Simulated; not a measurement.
# Levels of theory for the phonons of TaC (Fm-3m), part 2 of 3

Which level is worth its cost for the vibrations of TaC (Fm-3m)?

DFT PBEsol, scalar-relativistic, plane waves, PAW; PAW set soft_1 (the session's first sound run).

So far. Step 3 (Tight relaxation): The forces vanish by symmetry and the pressure is 0.000 GPa, within the tolerances set. The cell now holds 10.94 Å³/atom.

The database entry behind the starting cell differs from later determinations by our own check (0.1 to 0.3 % short, probably kX units), so it need not match the best structure at ambient conditions.

**4. Phonons at this level, spin none, level PBEsol, PAW; PAW set soft 1**

Phonons at the base level, against which the other rungs are read.

Contents of input.yaml:

```yaml
crystal:
  lattice:
    - [0.0, 2.219761389, 2.219761389]
    - [2.219761389, 0.0, 2.219761389]
    - [2.219761389, 2.219761389, 0.0]
  atoms:
    - { symbol: Ta, position: [0.0, 0.0, 0.0] }
    - { symbol: C, position: [0.5, 0.5, 0.5] }
kpoints:
  mp_grid: { grid: [16, 16, 16] }
hamiltonian:
  xc: pbesol
  pseudopotentials: { kind: paw, paw: { folder: soft_1 }, xc_functional: pbe }
scf:
  occupations: { method: methfessel_paxton, width: 0.2 }
output:
  eigenvalues: true
phonons:
  method: dfpt
```

Started as:

```sh
dft run input.yaml --threads 8 --pin off --max-ram 16384MiB --backend cpu --events-out ev --progress --plain --runs-dir out
```

Numbers of over 12 decimals in the logs are rounded to 6 here.

Output:

```text
[...]
Crystal: 2 atoms, lattice volume = 21.875 Å³
Basis set: ecut = 420 eV, 411 PW (Γ), exchange–correlation on 48×48×48 points (8 copies of the dense FFT grid, shifted against one another)
Bands: 13, of which v1, the nominal top of the filled ones, is band 9 counted from 1 (8 counted from 0)
Symmetry: 48 space group operations
k-points: 349 of 4096 (irreducible under 8 space group operations, time reversal used)
[...]
SCF iter   1: F=—  HF=-10056.306503 eV  |F-HF|=—  |Δ(HF+E_count)|=         —  Δρ=1.03e-1  dr2=3.29e0  ethr=3.10e-3  ⟨swp⟩=5.0  Hψ=49225  notcnv=0
automatic band count: the SCF goes on with 17 bands, as 13 were too few: they end inside the smearing window of the response
[...]
SCF iter   2: F=—  HF=-10055.952414 eV  |F-HF|=—  |Δ(HF+E_count)|=   3.54e-1  S|Δr|=    0.00e0  Δρ=7.78e-2  dr2=1.88e0  ethr=3.10e-3  ⟨swp⟩=1.3  Hψ=8827  notcnv=0  defer=120
[...]
SCF iter   8: F=-10055.462641 eV  HF=-10055.462641 eV  |F-HF|=5.46e-12  |Δ(HF+E_count)|=  8.55e-11  S|Δr|=    0.00e0  Δρ=2.41e-7  dr2=7.42e-12  ethr=1.00e-12  ⟨swp⟩=9.4  Hψ=31429  notcnv=0
SCF 1 converged in 8 iterations: F = -10055.462641 eV  dr2 = 7.42e-12
[...]
DFPT response loops at Γ: preconditioner auto → Kerker (q_TF=auto, 2.616 Å⁻¹) (partly filled bands, converged f_vac=0.000); β = 1.00, the filter's whole step (`scf.mixing.beta` (0.50) is not read by the response loops under this deck's `scf.mixing.preconditioner`; to damp them name `kerker` or `kerker_dos`, under which they read `scf.mixing.beta`, and type it under 1.00, their step now; both keys bind the ground state too); Broyden in place of MSR1
SCF converged after 8 iterations
[...]
Free energy (F): -10055.462641 eV
[...]
Internal energy: -10055.465644 eV  (E = F + TS)
E sigma→0 (E₀):  -10055.463392 eV
Entropy (-TS):   0.003003 eV (1.502 meV/atom)
Fermi energy:    19.955783 eV
[...]
--- Band table (eV; the first three rows and the last of 349) ---
  k-point 0: bands = [... 5 lower, 18.6174, 18.6174, 18.6174, 19.5125, 19.5125, 19.5125, 20.6527, 20.6527, ... 4 higher]
  k-point 1: bands = [... 5 lower, 18.0206, 18.3709, 18.3709, 19.1317, 19.1317, 19.8725, 21.5025, 21.5025, ... 4 higher]
  k-point 2: bands = [... 5 lower, 16.9868, 17.5007, 17.5007, 19.2968, 19.2968, 20.2902, 22.8648, 22.8648, ... 4 higher]
  k-point 348: bands = [... 5 lower, 14.6482, 14.9674, 14.9674, 21.6224, 21.6224, 24.1827, 25.0306, 26.5321, ... 4 higher]
--- Phonons (Γ-DFPT): 2 representative perturbations + reference, on 349 of 4096 k-points (Σ response iterations 6) ---
  k mesh reduced under 8 symmetry operations, with k and −k counted as one. Each operation leaves every solved perturbation unchanged. A smaller set is not used because it would not reduce the number of displacements times k-points to solve
  ASR residual: 1.762e-4 → 0.000e0 eV/Å²; symmetrization residual: 4.322e-7 eV/Å²
  ASR residual per site (eV/Å²): 5.59e-5 1.76e-4
  Γ frequencies (cm⁻¹): 0.00 0.00 0.00 564.93 564.93 564.93
  non-analytic LO–TO correction: not included (Born effective charges unavailable; polar crystals: no LO–TO splitting at Γ)
```

Run time: 4.9 s. Hardware: 8 threads of AMD EPYC 7B13 (Zen 3), shared host; peak memory 0.67 GiB.

This step gave:

| Item | Value |
| --- | --- |
| sum-rule residual before enforcement | 1.76e-4 eV/Å² |
| point group | m-3m |
| highest optical mode at the zone centre (no LO-TO term) | 564.9 cm⁻¹ |
| lowest optical zone-centre mode | 564.9 cm⁻¹ |

Patterns of degenerate modes are one choice out of their space. Modes at Γ, with each element's share of the kinetic energy:

```csv
mode,frequency (cm⁻¹),symmetry,Ta %,C %
1,0.0,acoustic,94,6
2,0.0,acoustic,94,6
3,0.0,acoustic,94,6
4,564.9,T1u,6,94
5,564.9,T1u,6,94
6,564.9,T1u,6,94
```

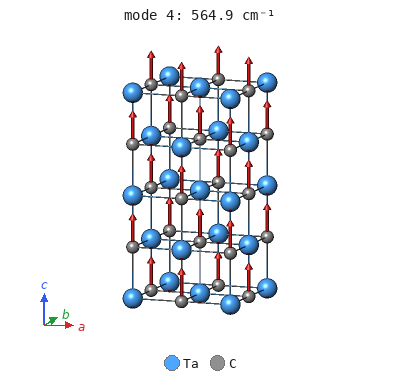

Displacement patterns of mode 4 at Γ; arrows are exaggerated. 1×1×2 conventional cells are drawn. Some periodic images of atoms are drawn too.

Acoustic zeros apart, the lowest mode solved is real, 565 cm⁻¹.

**5. Relaxation at the next level, spin none, level LDA, PAW; PAW set soft 1**

LDA is the simplest rung. It overbinds, so a smaller cell is to be expected. The cell is relaxed at this level first, starting from the base cell; the level goes from PBEsol, PAW; PAW set soft_1 to LDA, PAW; PAW set soft_1.

This step: DFT LDA, scalar-relativistic, plane waves, PAW; PAW set soft_1.

input.yaml, the sections that differ from step 4:

```yaml
hamiltonian:
  xc: lda
  pseudopotentials: { kind: paw, paw: { folder: soft_1 }, xc_functional: pbe }
output:
  forces: true
  stress: true
  eigenvalues: true
relax:
  adjacent_minimum: "off"
  f_tol: 0.001
  max_steps: 60
  cell: { stress_tol: 0.01 }
# crystal, kpoints, scf: as in step 4
# phonons: removed
```

Output:

```text
[...]
Crystal: 2 atoms, lattice volume = 21.875 Å³
Basis set: ecut = 420 eV, 411 PW (Γ)
Bands: 13, of which v1, the nominal top of the filled ones, is band 9 counted from 1 (8 counted from 0)
Symmetry: 48 space group operations
[...]
k-points: 145 of 4096
[...]
k-point 144: bands = [... 5 lower, 14.7728, 15.1528, 15.1528, 21.8173, 21.8173, 24.4135, 25.3304, 26.9109]
--- Relaxed structure (5 steps of the walk, 5 accepted, 2 SCFs on fresh bases) ---
[...]
cell:  # Å, volume = 21.4966 Å³
    - [0, 2.206885, 2.206885]
    - [2.206885, 0, 2.206885]
    - [2.206885, 2.206885, 0]
  atoms:
    - { symbol: Ta, position: [0, 0, 0] }
    - { symbol: C, position: [0.5, 0.5, 0.5] }
[key lines of the parts left out:]
SCF converged after 4 iterations
Free energy (F): -9927.733795 eV
Fermi energy:    20.123744 eV
P = ⅓ Tr σ = -0.0001 GPa (-0.001 kbar)
```

Run time: 3 s. Hardware: 8 threads; peak memory 0.42 GiB.

The steps of the relaxation:

```csv
step,energy less that of the first step (eV),largest force component (eV/Å),pressure (GPa),volume (Å³)
1,0.0000,0.0000,-6.06,21.88
2,-0.0055,0.0000,3.75,21.28
3,-0.0077,0.0000,-0.10,21.50
4,-0.0077,0.0000,0.00,21.50
5*,-0.0073,0.0000,-0.03,21.50
6,-0.0073,0.0000,0.00,21.50
7*,-0.0073,0.0000,0.00,21.50
```

Relaxation steps marked * repeat the geometry before them on a plane-wave basis chosen anew for their cell, so energy and pressure can jump there.

Forces are held to the 48 operations that the run works with; a distortion that breaks them can't arise in this run.

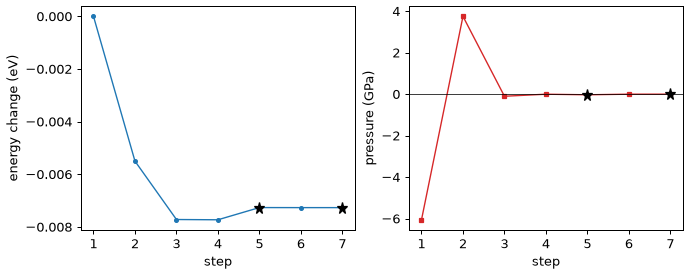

Energy and pressure along the relaxation. Stars mark steps on a basis chosen anew.

```csv
"conventional cell, symmetrised",before,after,change
a (Å),4.440,4.414,-0.6 %
b (Å),4.440,4.414,-0.6 %
c (Å),4.440,4.414,-0.6 %
volume (Å³/atom),10.94,10.75,-1.7 %
```

Final coordinates:

```cif
data_structure
_symmetry_space_group_name_H-M 'P 1'
_symmetry_Int_Tables_number 1
_cell_length_a 3.1210
_cell_length_b 3.1210
_cell_length_c 3.1210
_cell_angle_alpha 60.000
_cell_angle_beta 60.000
_cell_angle_gamma 60.000
_cell_volume 21.50
loop_
_atom_site_label
_atom_site_type_symbol
_atom_site_fract_x
_atom_site_fract_y
_atom_site_fract_z
_atom_site_occupancy
Ta1 Ta 0.00000 0.00000 0.00000 1
C2 C 0.50000 0.50000 0.50000 1
```

This step gave:

```
pressure        : -6.72e-5 GPa
volume per atom : 10.75 Å³
```

The volume is 10.75 Å³/atom, -1.7 % against the base level.

**6. Phonons at this level, spin none, level LDA, PAW; PAW set soft 1**

Phonons at this level's own cell.

input.yaml, the sections that differ from step 5:

```yaml
crystal:
  lattice:
    - [0.0, 2.2068847573, 2.2068847573]
    - [2.2068847573, 0.0, 2.2068847573]
    - [2.2068847573, 2.2068847573, 0.0]
  atoms:
    - { symbol: Ta, position: [0.0, 0.0, 0.0] }
    - { symbol: C, position: [0.5, 0.5, 0.5] }
output:
  eigenvalues: true
phonons:
  method: dfpt
# kpoints, hamiltonian, scf: as in step 5
# relax: removed
```

Output:

```text
[...]
Crystal: 2 atoms, lattice volume = 21.497 Å³
Basis set: ecut = 420 eV, 411 PW (Γ), exchange–correlation on 48×48×48 points (8 copies of the dense FFT grid, shifted against one another)
Bands: 13, of which v1, the nominal top of the filled ones, is band 9 counted from 1 (8 counted from 0)
Symmetry: 48 space group operations
k-points: 349 of 4096 (irreducible under 8 space group operations, time reversal used)
[...]
k-point 2: bands = [... 5 lower, 17.1363, 17.6392, 17.6392, 19.4451, 19.4451, 20.4795, 23.0826, 23.0826, ... 4 higher]
  k-point 348: bands = [... 5 lower, 14.7728, 15.1528, 15.1528, 21.8173, 21.8173, 24.4135, 25.3304, 26.9109, ... 4 higher]
[...]
ASR residual: 1.337e-4 → 0.000e0 eV/Å²; symmetrization residual: 7.077e-7 eV/Å²
  ASR residual per site (eV/Å²): 6.14e-5 1.34e-4
  Γ frequencies (cm⁻¹): 0.00 0.00 0.00 574.30 574.30 574.30
[...]
[key lines of the parts left out:]
SCF converged after 8 iterations
Free energy (F): -9927.733796 eV
Fermi energy:    20.123744 eV
```

Elapsed: 4.8 s, on 8 threads; peak memory 0.65 GiB.

Patterns of degenerate modes are one choice out of their space. Modes at Γ, with each element's share of the kinetic energy:

```csv
mode,frequency (cm⁻¹),symmetry,Ta %,C %
1,0.0,acoustic,94,6
2,0.0,acoustic,94,6
3,0.0,acoustic,94,6
4,574.3,T1u,6,94
5,574.3,T1u,6,94
6,574.3,T1u,6,94
```

The highest optical mode at the zone centre (no LO-TO term) is 574.3 cm⁻¹, +9.4 cm⁻¹ against the base run, at a volume -1.7 % from the base.

**7. Relaxation at the next level, spin none, level PBE, PAW; PAW set soft 1**

PBE is the common GGA; it tends to give cells a little large. The cell is relaxed at this level first, starting from the base cell; the level goes from PBEsol, PAW; PAW set soft_1 to PBE, PAW; PAW set soft_1.

This step: DFT PBE, scalar-relativistic, plane waves, PAW; PAW set soft_1.

Contents of input.yaml:

```yaml
crystal:
  lattice:
    - [0.0, 2.219761389, 2.219761389]
    - [2.219761389, 0.0, 2.219761389]
    - [2.219761389, 2.219761389, 0.0]
  atoms:
    - { symbol: Ta, position: [0.0, 0.0, 0.0] }
    - { symbol: C, position: [0.5, 0.5, 0.5] }
kpoints:
  mp_grid: { grid: [16, 16, 16] }
hamiltonian:
  xc: pbe
  pseudopotentials: { kind: paw, paw: { folder: soft_1 } }
scf:
  occupations: { method: methfessel_paxton, width: 0.2 }
output:
  forces: true
  stress: true
  eigenvalues: true
relax:
  adjacent_minimum: "off"
  f_tol: 0.001
  max_steps: 60
  cell: { stress_tol: 0.01 }
```

Output:

```text
[...]
Crystal: 2 atoms, lattice volume = 21.875 Å³
Basis set: ecut = 420 eV, 411 PW (Γ), exchange–correlation on 48×48×48 points (8 copies of the dense FFT grid, shifted against one another)
Bands: 13, of which v1, the nominal top of the filled ones, is band 9 counted from 1 (8 counted from 0)
Symmetry: 48 space group operations
[...]
k-points: 145 of 4096
[...]
k-point 144: bands = [... 5 lower, 14.3879, 14.6739, 14.6739, 21.2140, 21.2140, 23.6714, 24.5046, 25.8742]
--- Relaxed structure (5 steps of the walk, 5 accepted, 2 SCFs on fresh bases) ---
[...]
cell:  # Å, volume = 22.4087 Å³
    - [0, 2.237669, 2.237669]
    - [2.237669, 0, 2.237669]
    - [2.237669, 2.237669, 0]
  atoms:
    - { symbol: Ta, position: [0, 0, 0] }
    - { symbol: C, position: [0.5, 0.5, 0.5] }
[key lines of the parts left out:]
SCF converged after 4 iterations
Free energy (F): -10185.377584 eV
Fermi energy:    19.610323 eV
P = ⅓ Tr σ = 0.0001 GPa (0.001 kbar)
```

Wall time 3 s (8 threads); peak memory 0.44 GiB; 17 s of CPU time.

Step by step:

```csv
step,energy less that of the first step (eV),largest force component (eV/Å),pressure (GPa),volume (Å³)
1,0.0000,0.0000,8.23,21.88
2,-0.0085,0.0000,-4.15,22.70
3,-0.0127,0.0000,-0.16,22.42
4,-0.0127,0.0000,0.00,22.41
5*,-0.0135,0.0000,0.03,22.41
6,-0.0134,0.0000,0.00,22.41
7*,-0.0134,0.0000,0.00,22.41
```

Relaxation steps marked * repeat the geometry before them on a plane-wave basis chosen anew for their cell, so energy and pressure can jump there.

Forces are held to the 48 operations that the run works with; a distortion that breaks them can't arise in this run.

```csv
"conventional cell, symmetrised",before,after,change
a (Å),4.440,4.475,+0.8 %
b (Å),4.440,4.475,+0.8 %
c (Å),4.440,4.475,+0.8 %
volume (Å³/atom),10.94,11.20,+2.4 %
```

The relaxed structure:

```xyz
2
Lattice="0.0000 2.2377 2.2377 2.2377 0.0000 2.2377 2.2377 2.2377 0.0000" Properties=species:S:1:pos:R:3 pbc="T T T"
Ta    0.0000    0.0000    0.0000
C     2.2377    2.2377    2.2377
```

The volume is 11.20 Å³/atom, +2.4 % against the base level.

**8. Phonons at this level, spin none, level PBE, PAW; PAW set soft 1**

Phonons at this level's own cell.

input.yaml, the sections that differ from step 7:

```yaml
crystal:
  lattice:
    - [0.0, 2.2376691418, 2.2376691418]
    - [2.2376691418, 0.0, 2.2376691418]
    - [2.2376691418, 2.2376691418, 0.0]
  atoms:
    - { symbol: Ta, position: [0.0, 0.0, 0.0] }
    - { symbol: C, position: [0.5, 0.5, 0.5] }
output:
  eigenvalues: true
phonons:
  method: dfpt
# kpoints, hamiltonian, scf: as in step 7
# relax: removed
```

Output:

```text
[...]
Crystal: 2 atoms, lattice volume = 22.409 Å³
Basis set: ecut = 420 eV, 411 PW (Γ), exchange–correlation on 48×48×48 points (8 copies of the dense FFT grid, shifted against one another)
Bands: 13, of which v1, the nominal top of the filled ones, is band 9 counted from 1 (8 counted from 0)
Symmetry: 48 space group operations
k-points: 349 of 4096 (irreducible under 8 space group operations, time reversal used)
[...]
k-point 2: bands = [... 5 lower, 16.6909, 17.1938, 17.1938, 18.9788, 18.9788, 19.9106, 22.4180, 22.4180, ... 4 higher]
  k-point 348: bands = [... 5 lower, 14.3879, 14.6739, 14.6739, 21.2140, 21.2140, 23.6714, 24.5046, 25.8742, ... 4 higher]
[...]
ASR residual: 1.843e-5 → 0.000e0 eV/Å²; symmetrization residual: 5.050e-7 eV/Å²
  ASR residual per site (eV/Å²): 1.60e-6 1.84e-5
  Γ frequencies (cm⁻¹): 0.00 0.00 0.00 541.53 541.53 541.53
[...]
[key lines of the parts left out:]
SCF converged after 9 iterations
Free energy (F): -10185.377584 eV
Fermi energy:    19.610323 eV
```

Elapsed: 4.7 s, on 8 threads; peak memory 0.68 GiB.

The highest optical mode at the zone centre (no LO-TO term) is 541.5 cm⁻¹, -23.4 cm⁻¹ against the base run, at a volume +2.4 % from the base.

**9. Relaxation at the next level, spin none, level PBE+D3(BJ), PAW; PAW set soft 1**

PBE is the common GGA; it tends to give cells a little large. A dispersion correction is added, which pulls weakly bound parts together and so changes the cell and the soft modes. The cell is relaxed at this level first, starting from the base cell; the level goes from PBEsol, PAW; PAW set soft_1 to PBE+D3(BJ), PAW; PAW set soft_1. More than one thing changes, so a shift can't be laid on one alone.

This step: DFT PBE+D3(BJ), scalar-relativistic, plane waves, PAW; PAW set soft_1.

Contents of input.yaml:

```yaml
crystal:
  lattice:
    - [0.0, 2.219761389, 2.219761389]
    - [2.219761389, 0.0, 2.219761389]
    - [2.219761389, 2.219761389, 0.0]
  atoms:
    - { symbol: Ta, position: [0.0, 0.0, 0.0] }
    - { symbol: C, position: [0.5, 0.5, 0.5] }
kpoints:
  mp_grid: { grid: [16, 16, 16] }
hamiltonian:
  xc: pbe
  dispersion: d3bj
  pseudopotentials: { kind: paw, paw: { folder: soft_1 } }
scf:
  occupations: { method: methfessel_paxton, width: 0.2 }
output:
  forces: true
  stress: true
  eigenvalues: true
relax:
  adjacent_minimum: "off"
  f_tol: 0.001
  max_steps: 60
  cell: { stress_tol: 0.01 }
```

Output:

```text
[...]
Crystal: 2 atoms, lattice volume = 21.875 Å³
Basis set: ecut = 420 eV, 411 PW (Γ), exchange–correlation on 48×48×48 points (8 copies of the dense FFT grid, shifted against one another)
Bands: 13, of which v1, the nominal top of the filled ones, is band 9 counted from 1 (8 counted from 0)
Symmetry: 48 space group operations
[...]
k-points: 145 of 4096
[...]
k-point 144: bands = [... 5 lower, 14.7471, 15.0634, 15.0634, 21.7012, 21.7012, 24.2538, 25.1235, 26.5531]
--- Relaxed structure (3 steps of the walk, 3 accepted, 1 SCFs on fresh bases) ---
[...]
cell:  # Å, volume = 21.9465 Å³
    - [0, 2.222177, 2.222177]
    - [2.222177, 0, 2.222177]
    - [2.222177, 2.222177, 0]
  atoms:
    - { symbol: Ta, position: [0, 0, 0] }
    - { symbol: C, position: [0.5, 0.5, 0.5] }
[key lines of the parts left out:]
SCF converged after 4 iterations
Free energy (F): -10186.294535 eV
Fermi energy:    20.054693 eV
P = ⅓ Tr σ = 0.0017 GPa (0.017 kbar)
```

The job ended after 1.8 s (8 threads; peak memory 0.43 GiB; 9.7 s of CPU time).

Step by step:

```csv
step,energy less that of the first step (eV),largest force component (eV/Å),pressure (GPa),volume (Å³)
1,0.0000,0.0000,1.12,21.88
2,0.0000,0.0000,-0.61,21.99
3,-0.0002,0.0000,0.00,21.95
4*,-0.0002,0.0000,0.00,21.95
```

Relaxation steps marked * repeat the geometry before them on a plane-wave basis chosen anew for their cell, so energy and pressure can jump there.

The run keeps the 48 symmetry operations that it works with, so distortions that break them were not tested.

```csv
"conventional cell, symmetrised",before,after,change
a (Å),4.440,4.444,+0.1 %
b (Å),4.440,4.444,+0.1 %
c (Å),4.440,4.444,+0.1 %
volume (Å³/atom),10.94,10.97,+0.3 %
```

The relaxed structure:

```cif
data_structure
_symmetry_space_group_name_H-M 'P 1'
_symmetry_Int_Tables_number 1
_cell_length_a 3.1426
_cell_length_b 3.1426
_cell_length_c 3.1426
_cell_angle_alpha 60.000
_cell_angle_beta 60.000
_cell_angle_gamma 60.000
_cell_volume 21.95
loop_
_atom_site_label
_atom_site_type_symbol
_atom_site_fract_x
_atom_site_fract_y
_atom_site_fract_z
_atom_site_occupancy
Ta1 Ta 0.00000 0.00000 0.00000 1
C2 C 0.50000 0.50000 0.50000 1
```

The volume is 10.97 Å³/atom, +0.3 % against the base level.

The cell grew by 0.3 % in volume.

**10. Phonons at this level, spin none, level PBE+D3(BJ), PAW; PAW set soft 1**

Phonons at this level's own cell.

input.yaml, the sections that differ from step 9:

```yaml
crystal:
  lattice:
    - [0.0, 2.2221769086, 2.2221769086]
    - [2.2221769086, 0.0, 2.2221769086]
    - [2.2221769086, 2.2221769086, 0.0]
  atoms:
    - { symbol: Ta, position: [0.0, 0.0, 0.0] }
    - { symbol: C, position: [0.5, 0.5, 0.5] }
output:
  eigenvalues: true
phonons:
  method: dfpt
# kpoints, hamiltonian, scf: as in step 9
# relax: removed
```

Output:

```text
[...]
Crystal: 2 atoms, lattice volume = 21.947 Å³
Basis set: ecut = 420 eV, 411 PW (Γ), exchange–correlation on 48×48×48 points (8 copies of the dense FFT grid, shifted against one another)
Bands: 13, of which v1, the nominal top of the filled ones, is band 9 counted from 1 (8 counted from 0)
Symmetry: 48 space group operations
k-points: 349 of 4096 (irreducible under 8 space group operations, time reversal used)
[...]
ASR residual: 2.657e-5 → 0.000e0 eV/Å²; symmetrization residual: 3.679e-7 eV/Å²
  pairwise dispersion correction: d3bj (s6 = 1.0, s8 = 0.7875, a1 = 0.4289, a2_bohr = 4.4407), with the weights of each atom's references fixed at the reference crystal's, and the forces and stress that the weights' published response gives there kept as a pressure on the atom's counted neighbours (hamiltonian.dispersion)
  ASR residual per site (eV/Å²): 5.33e-6 2.66e-5
  Γ frequencies (cm⁻¹): 0.00 0.00 0.00 564.22 564.22 564.22
[...]
[key lines of the parts left out:]
SCF converged after 9 iterations
Free energy (F): -10186.294535 eV
Fermi energy:    20.054693 eV
```

Run time: 5 s. Hardware: 8 threads; peak memory 0.67 GiB.

Patterns of degenerate modes are one choice out of their space. Modes at Γ, with each element's share of the kinetic energy:

```csv
mode,frequency (cm⁻¹),symmetry,Ta %,C %
1,0.0,acoustic,94,6
2,0.0,acoustic,94,6
3,0.0,acoustic,94,6
4,564.2,T1u,6,94
5,564.2,T1u,6,94
6,564.2,T1u,6,94
```

The highest optical mode at the zone centre (no LO-TO term) is 564.2 cm⁻¹, -0.7 cm⁻¹ against the base run, at a volume +0.3 % from the base.

(Part 2 of 3 ends here.)

[Logs are printed without paths, hosts, clocks, repeated set-up lines and the standing remarks that a program may print on its own settings, such as how far it seeks lower states.]

[Hosts, paths, dates, database ids (printed as entryN), source tags and the programs' standing remarks are cut or masked in the printed files.]
